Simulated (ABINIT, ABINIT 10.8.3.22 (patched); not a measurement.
# RbCl (Pm-3m): changed settings of a GW run in ABINIT

Aim: change inputs of a GW run on RbCl (Pm-3m) and see what moves.

Main program and level: ABINIT 10.8.3.22 (patched build); LDA and many-body steps on it, plane waves.

### Step 1. The structure

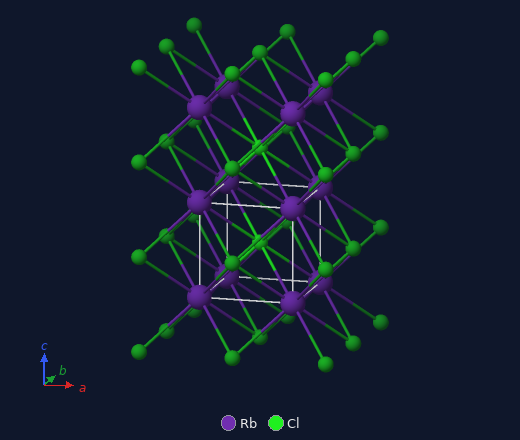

The starting structure, seen slightly off an axis (rubidium purple, chlorine green). 1×1×2 cells are drawn. Some periodic images of atoms are drawn too.

The cell and positions are those that the Materials Project relaxed with its own functionals (PBE, PBE+U or r2SCAN), kept fixed. This is not the form that RbCl usually takes at ambient conditions.

### Step 2. Screening, 2×2×2 mesh, 54 bands, screening to 122.5 eV

This step: ABINIT 10.8.3.22 (patched build); RPA screening on LDA, plane waves, norm-conserving pseudopotentials.

The RPA dielectric matrix is built and inverted for each q.

Contents of run.abi:

```
acell 3*1.0 Angstrom
rprim 
  3.935970510000 0.000000000000 0.000000000000
  0.000000000000 3.935970510000 0.000000000000
  0.000000000000 0.000000000000 3.935970510000
ntypat 2
znucl 37 17
natom 2
typat 1 2
xred 
  0.000000000000 0.000000000000 0.000000000000
  0.500000000000 0.500000000000 0.500000000000
pp_dirpath "pseudos"
pseudos "Rb.upf, Cl.upf"
ecut 24
ngkpt 2 2 2
nshiftk 1
shiftk 0 0 0
kptopt 1
chksymbreak 0
istwfk *1
occopt 1
irdwfk 1
optdriver 3
nband 54
ecuteps 4.5
inclvkb 2
awtr 1
symchi 1
indata_prefix "in"
outdata_prefix "out"
tmpdata_prefix "tmp"
```

On the command line:

```bash
abinit run.abi > log
```

Log:

```text
.Version 10.8.3.22 of ABINIT. v10.8.2 released Aug 2026.

 Symmetries : space group Pm -3 m (#221); Bravais cP (primitive cubic)
[... echo of the input left out ...]
== DATASET  1 ==================================================================
-   mpi_nproc: 1, omp_nthreads: -1 (-1 if OMP is not activated)

--- !DatasetInfo
iteration_state: {dtset: 1, }
dimensions: {natom: 2, nkpt: 4, mband: 54, nsppol: 1, nspinor: 1, nspden: 1, mpw: 2360, }
cutoff_energies: {ecut:  24.0, pawecutdg:  -1.0, }
electrons: {nelect:   1.60000000E+01, charge:   0.00000000E+00, occopt:   1.00000000E+00, tsmear:   1.00000000E-02, }

 SCREENING: Calculation of the susceptibility and dielectric matrices

 Based on a program developped by R.W. Godby, V. Olevano, G. Onida, and L. Reining.
 Incorporated in ABINIT by V. Olevano, G.-M. Rignanese, and M. Torrent.
.Using double precision arithmetic ; gwpc =  8

[... cell and pseudopotentials left out ...]
--------------------------------------------------------------------------------

 ==== K-mesh for the wavefunctions ====
 Number of points in the irreducible wedge :     4
[... list of points left out ...]
 Together with 48 symmetry operations and time-reversal symmetry
 yields     8 points in the full Brillouin Zone.

 ==== Q-mesh for the screening function ====
 Number of points in the irreducible wedge :     4
[... list of points left out ...]
 Together with 48 symmetry operations and time-reversal symmetry
 yields     8 points in the full Brillouin Zone.

 setmesh: FFT mesh size selected  =    24x   24x   24
          total number of points  =        13824

 vcoul_init : cutoff-mode = AUXILIARY_FUNCTION
 q-points for optical limit:   1
     1)      0.000010    0.000020    0.000030

- screening: taking advantage of time-reversal symmetry
- Maximum band index for partially occupied states nbvw = 8
- Remaining bands to be divided among processors   nbcw = 46
- Number of bands treated by each node ~46

 Number of electrons calculated from density =   16.0000; Expected =   16.0000
 average of density, n =  0.038884
 r_s =    1.8311
 omega_plasma =   19.0213 [eV]

 calculating chi0 at frequencies [eV] :
  1    0.000000E+00    0.000000E+00
  2    0.000000E+00    1.902127E+01

--------------------------------------------------------------------------------
  q-point number  1        q = ( 0.000000, 0.000000, 0.000000) [r.l.u.]
--------------------------------------------------------------------------------
[... chi0 elements left out ...]
 For q-point:  0.000010 0.000020 0.000030
  dielectric constant =   3.0912
  dielectric constant without local fields =   3.5818

  Average fulfillment of the sum rule on Im[epsilon] for q-point    1 :     63.49  [%]
[... wings left out ...]
  q-point number  2        q = ( 0.500000, 0.000000, 0.000000) [r.l.u.]
--------------------------------------------------------------------------------
[... chi0 elements left out ...]
  Average fulfillment of the sum rule on Im[epsilon] for q-point    2 :     73.98  [%]

 [... 2 further q-points ...]
```

It took 4.7 s on 1 MPI rank of Arm Neoverse V1, shared host; peak memory 0.11 GiB.

This step gave:

```
ε∞ with local fields, on this mesh, along the program's q direction : 3.091
the same without local fields                                       : 3.582
plasma frequency                                                    : 19.02 eV
plane waves in the screening matrix                                 : 179
```

Local fields lower ε∞ by 14 %. On a Γ-centred mesh this coarse the value itself is usually too large, while a short band sum pulls it down.

### Step 3. Base

The self-energy is evaluated for the states that the input lists, and the levels follow from it, in one-shot runs by the linearised quasiparticle equation.

This step: G0W0 on LDA, plane waves, norm-conserving pseudopotentials.

run.abi, as its differences from that of step 2:

```diff
@@ -23,8 +23,17 @@
 irdwfk 1
-optdriver 3
+optdriver 4
 nband 54
+gwcalctyp 0
+ecutsigx 24
+symsigma 1
+nkptgw 2
+kptgw 
+  0.5000000000 0.5000000000 0.0000000000
+  0.0000000000 0.0000000000 0.0000000000
+bdgw 
+  6 10
+  6 11
 ecuteps 4.5
-inclvkb 2
-awtr 1
-symchi 1
+irdscr 1
+ppmodel 1
 indata_prefix "in"
```

On the command line:

```bash
abinit run.abi > log
```

Log:

```text
.Version 10.8.3.22 of ABINIT. v10.8.2 released Aug 2026.

 Symmetries : space group Pm -3 m (#221); Bravais cP (primitive cubic)
[... echo of the input left out ...]
== DATASET  1 ==================================================================
-   mpi_nproc: 1, omp_nthreads: -1 (-1 if OMP is not activated)

--- !DatasetInfo
iteration_state: {dtset: 1, }
dimensions: {natom: 2, nkpt: 4, mband: 54, nsppol: 1, nspinor: 1, nspden: 1, mpw: 2360, }
cutoff_energies: {ecut:  24.0, pawecutdg:  -1.0, }
electrons: {nelect:   1.60000000E+01, charge:   0.00000000E+00, occopt:   1.00000000E+00, tsmear:   1.00000000E-02, }

 SIGMA: Calculation of the GW corrections

 Based on a program developped by R.W. Godby, V. Olevano, G. Onida, and L. Reining.
 Incorporated in ABINIT by V. Olevano, G.-M. Rignanese, and M. Torrent.
.Using double precision arithmetic ; gwpc =  8

[... cell and pseudopotentials left out ...]
--------------------------------------------------------------------------------

 ==== K-mesh for the wavefunctions ====
 Number of points in the irreducible wedge :     4
[... list of points left out ...]
 Together with 48 symmetry operations and time-reversal symmetry
 yields     8 points in the full Brillouin Zone.

 ==== Q-mesh for screening function ====
 Number of points in the irreducible wedge :     4
[... list of points left out ...]
 Together with 48 symmetry operations and time-reversal symmetry
 yields     8 points in the full Brillouin Zone.

 vcoul_init : cutoff-mode = AUXILIARY_FUNCTION
 q-points for optical limit:   1
     1)      0.000010    0.000020    0.000030
 setmesh: FFT mesh size selected  =    36x   36x   36
          total number of points  =        46656

 Number of electrons calculated from density =   16.0000; Expected =   16.0000
 average of density, n =  0.038884
 r_s =    1.8311
 omega_plasma =   19.0213 [eV]

 === KS Band Gaps ===
  >>>> For spin  1
   Minimum direct gap =   4.6201 [eV], located at k-point      :   0.0000  0.0000  0.0000
   Fundamental gap    =   4.5235 [eV], Top of valence bands at :   0.5000  0.5000  0.0000
                                       Bottom of conduction at :   0.0000  0.0000  0.0000
 SIGMA fundamental parameters:
 PLASMON POLE MODEL  1
 number of plane-waves for SigmaX                 2325
 number of plane-waves for SigmaC and W            179
 number of plane-waves for wavefunctions          2325
 number of bands                                    54
 number of independent spin polarizations            1
 number of spinorial components                      1
 number of k-points in IBZ                           4
 number of q-points in IBZ                           4
 number of symmetry operations                      48
 number of k-points in BZ                            8
 number of q-points in BZ                            8
 number of frequencies for dSigma/dE                 9
 frequency step for dSigma/dE [eV]                0.25
 number of omega for Sigma on real axis              0
 max omega for Sigma on real axis  [eV]           0.00
 zcut for avoiding poles [eV]                     0.10

 EPSILON^-1 parameters (SCR file):
 dimension of the eps^-1 matrix on file            179
 dimension of the eps^-1 matrix used               179
 number of plane-waves for wavefunctions          2325
 number of bands                                    54
 number of q-points in IBZ                           4
 number of frequencies                               2
 number of real frequencies                          1
 number of imag frequencies                          1

 matrix elements of self-energy operator (all in [eV])

 Perturbative Calculation

--- !SelfEnergy_ee
iteration_state: {dtset: 1, }
kpoint     : [   0.500,    0.500,    0.000, ]
spin       : 1
KS_gap     :    5.838
QP_gap     :    8.727
Delta_QP_KS:    2.889
data: !SigmaeeData |
     Band     E0 <VxcDFT>   SigX SigC(E0)      Z dSigC/dE  Sig(E)    E-E0       E
        6  -1.325 -13.412 -17.767   2.633   0.801  -0.248 -14.792  -1.380  -2.705
        7  -1.325 -13.412 -17.767   2.633   0.801  -0.248 -14.792  -1.380  -2.705
        8  -0.461 -14.135 -18.527   2.700   0.801  -0.249 -15.490  -1.355  -1.816
        9   5.377  -8.187  -3.322  -3.075   0.858  -0.166  -6.652   1.534   6.911
       10   6.177  -8.822  -3.834  -3.058   0.856  -0.168  -7.170   1.652   7.830

--- !SelfEnergy_ee
iteration_state: {dtset: 1, }
kpoint     : [   0.000,    0.000,    0.000, ]
spin       : 1
KS_gap     :    4.620
QP_gap     :    7.368
Delta_QP_KS:    2.748
data: !SigmaeeData |
     Band     E0 <VxcDFT>   SigX SigC(E0)      Z dSigC/dE  Sig(E)    E-E0       E
        6  -0.557 -14.071 -18.435   2.678   0.801  -0.248 -15.422  -1.350  -1.908
        7  -0.557 -14.071 -18.435   2.678   0.801  -0.248 -15.422  -1.350  -1.908
        8  -0.557 -14.071 -18.435   2.678   0.801  -0.248 -15.422  -1.350  -1.908
        9   4.063  -8.425  -3.597  -3.194   0.855  -0.169  -7.028   1.397   5.460
       10   5.467  -8.181  -3.334  -3.003   0.858  -0.165  -6.599   1.582   7.049
       11   5.467  -8.181  -3.334  -3.003   0.858  -0.165  -6.599   1.582   7.049

== END DATASET(S) ==============================================================
================================================================================

 -outvars: echo values of variables after computation  --------
           etotal      0.0000000000E+00
            nband          54
             nkpt           4
          spgroup         221
 [... the other variables as echoed above ...]

 Calculation completed.
```

Elapsed: 6.9 s, on 1 MPI rank; peak memory 0.13 GiB.

Numbers from this step:

```
G0W0 gap on the points computed              : 7.276 eV
starting gap on the mesh                     : 4.523 eV
k of the valence top                         : 0.5, 0.5, 0
k of the conduction bottom                   : 0, 0, 0
Z at the valence top                         : 0.801
Z at the conduction bottom                   : 0.855
least direct G0W0 gap on the computed points : 7.368 eV
```

The gap on the mesh goes from 4.52 eV to 7.28 eV, a correction of +2.75 eV.

### Step 4. Coulomb singularity

run.abi, as its differences from that of step 3:

```diff
@@ -38,2 +38,3 @@
 ppmodel 1
+gw_icutcoul 7
 indata_prefix "in"
```

On the command line:

```bash
abinit run.abi > log
```

Log:

```text
.Version 10.8.3.22 of ABINIT. v10.8.2 released Aug 2026.

 Symmetries : space group Pm -3 m (#221); Bravais cP (primitive cubic)
[... echo of the input left out ...]
== DATASET  1 ==================================================================
-   mpi_nproc: 1, omp_nthreads: -1 (-1 if OMP is not activated)

--- !DatasetInfo
iteration_state: {dtset: 1, }
dimensions: {natom: 2, nkpt: 4, mband: 54, nsppol: 1, nspinor: 1, nspden: 1, mpw: 2360, }
cutoff_energies: {ecut:  24.0, pawecutdg:  -1.0, }
electrons: {nelect:   1.60000000E+01, charge:   0.00000000E+00, occopt:   1.00000000E+00, tsmear:   1.00000000E-02, }

 SIGMA: Calculation of the GW corrections

 Based on a program developped by R.W. Godby, V. Olevano, G. Onida, and L. Reining.
 Incorporated in ABINIT by V. Olevano, G.-M. Rignanese, and M. Torrent.
.Using double precision arithmetic ; gwpc =  8

[... cell and pseudopotentials left out ...]
--------------------------------------------------------------------------------

 ==== K-mesh for the wavefunctions ====
 Number of points in the irreducible wedge :     4
[... list of points left out ...]
 Together with 48 symmetry operations and time-reversal symmetry
 yields     8 points in the full Brillouin Zone.

 ==== Q-mesh for screening function ====
 Number of points in the irreducible wedge :     4
[... list of points left out ...]
 Together with 48 symmetry operations and time-reversal symmetry
 yields     8 points in the full Brillouin Zone.

 vcoul_init : cutoff-mode = AUX_GB
 q-points for optical limit:   1
     1)      0.000010    0.000020    0.000030
 setmesh: FFT mesh size selected  =    36x   36x   36
          total number of points  =        46656

 Number of electrons calculated from density =   16.0000; Expected =   16.0000
[...]
number of omega for Sigma on real axis              0
 max omega for Sigma on real axis  [eV]           0.00
 zcut for avoiding poles [eV]                     0.10

 EPSILON^-1 parameters (SCR file):
 dimension of the eps^-1 matrix on file            179
 dimension of the eps^-1 matrix used               179
 number of plane-waves for wavefunctions          2325
 number of bands                                    54
 number of q-points in IBZ                           4
 number of frequencies                               2
 number of real frequencies                          1
 number of imag frequencies                          1

 matrix elements of self-energy operator (all in [eV])

 Perturbative Calculation

--- !SelfEnergy_ee
iteration_state: {dtset: 1, }
kpoint     : [   0.500,    0.500,    0.000, ]
spin       : 1
KS_gap     :    5.838
QP_gap     :    8.702
Delta_QP_KS:    2.864
data: !SigmaeeData |
     Band     E0 <VxcDFT>   SigX SigC(E0)      Z dSigC/dE  Sig(E)    E-E0       E
        6  -1.325 -13.412 -17.639   2.590   0.803  -0.246 -14.726  -1.315  -2.639
        7  -1.325 -13.412 -17.639   2.590   0.803  -0.246 -14.726  -1.315  -2.639
        8  -0.461 -14.135 -18.400   2.656   0.802  -0.247 -15.425  -1.290  -1.751
[...]
--- !SelfEnergy_ee
iteration_state: {dtset: 1, }
kpoint     : [   0.000,    0.000,    0.000, ]
spin       : 1
KS_gap     :    4.620
QP_gap     :    7.342
Delta_QP_KS:    2.722
data: !SigmaeeData |
     Band     E0 <VxcDFT>   SigX SigC(E0)      Z dSigC/dE  Sig(E)    E-E0       E
[...]
10   5.467  -8.181  -3.334  -2.960   0.860  -0.163  -6.559   1.623   7.090
       11   5.467  -8.181  -3.334  -2.960   0.860  -0.163  -6.559   1.623   7.090

== END DATASET(S) ==============================================================
================================================================================

 -outvars: echo values of variables after computation  --------
           etotal      0.0000000000E+00
            nband          54
             nkpt           4
          spgroup         221
 [... the other variables as echoed above ...]

 Calculation completed.
```

It took 6.7 s on 1 MPI rank; peak memory 0.13 GiB.

Numbers from this step:

- G0W0 gap on the points computed: 7.251 eV
- starting gap on the mesh: 4.523 eV
- k of the valence top: 0.5, 0.5, 0
- k of the conduction bottom: 0, 0, 0
- Z at the valence top: 0.802
- Z at the conduction bottom: 0.857
- least direct G0W0 gap on the computed points: 7.342 eV

Against G0W0 in ABINIT (2×2×2 mesh, 54 bands, screening to 122.5 eV, Godby-Needs plasmon pole), the gap moves by −0.025 eV.

### Step 5. Side by side

Times are wall times on 1 MPI rank of Arm Neoverse V1, shared host, good to a factor of about two. A run's time includes the screening step that it read.

```tsv
run	mesh	bands	screening cutoff (eV)	DFT gap (eV)	gap on the mesh (eV)	direct (eV)	ε∞ used	time
base	2×2×2	54	122.5	4.523	7.276	7.368	3.09	12 s
Coulomb singularity	2×2×2	54	122.5	4.523	7.251	7.342	3.09	11 s
```

### Step 6. Results

* base: 7.276 eV
* Coulomb singularity: 7.251 eV
* known limits: not at the basis limit; no spin-orbit coupling; coarse k mesh

**Reading.** Coulomb singularity: −0.025 eV against base (keys changed: gw_icutcoul). Bands and cutoff are finite, so the gap is not at the basis limit. The miss can reach some tenths of an eV and take either sign; the mesh is an error of its own. In the G0W0 runs levels were corrected at 2 k points alone, so a gap called «on the mesh» is the least over those, and an edge elsewhere would be missed. The 2×2×2 mesh is coarse for this cell, which bears on the long-range parts of exchange and screening. The many-body steps are scalar-relativistic: spin-orbit coupling is not in them.

[Paths, hosts, dates, memory and timing lines, banners, echoed tables and standing remarks are left out of the program output.]

[Logs are printed without paths, hosts, clocks, repeated set-up lines and the standing remarks that a program may print on its own settings, such as how far it seeks lower states.]

[Runs of the session that timed out or met a known fault of the program may be left out.]

[Hosts, paths, dates, database ids (printed as entryN), source tags and the programs' standing remarks are cut or masked in the printed files.]

[G0W0 gaps are taken among the corrected bands and points alone; a level outside them can change the order at an edge.]

[Where the unnamed code stands beside ABINIT at settings called matched, ABINIT's density can come from a denser mesh and the files from another edition; pairs whose starting gaps differed by over 0.03 eV were left out, so agreement reads better than it is.]
